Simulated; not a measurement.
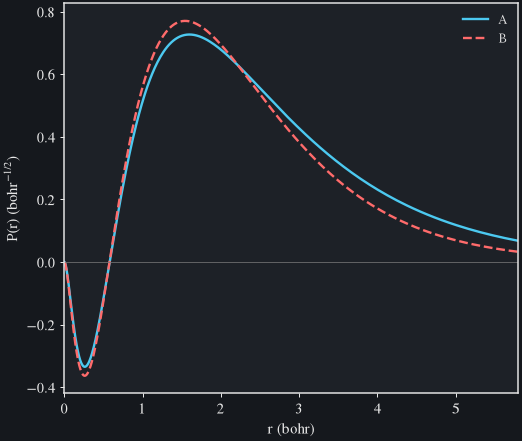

Two charge states of sulfur were computed: S in [Ne] 3s2 3p4; S⁺ in [Ne] 3s2 3p3. The calculation used the in-house radial solver at this level: non-relativistic Kohn-Sham, LDA (Slater exchange, Perdew-Wang correlation), spin-unpolarised, spherical densities, point nucleus.

The plot shows P(r) = r R(r) of the 3p orbital in both runs.

> Assign A and B.

A is S in [Ne] 3s2 3p4 (⟨r⟩ = 2.07 bohr, eigenvalue −7.12 eV); B is S⁺ in [Ne] 3s2 3p3 (⟨r⟩ = 1.89 bohr, eigenvalue −16.9 eV). Fewer electrons screen less, so the orbital shrinks.

Timing: two timed runs behind this needed 0.05 s of wall time each, on one thread (processor not recorded).
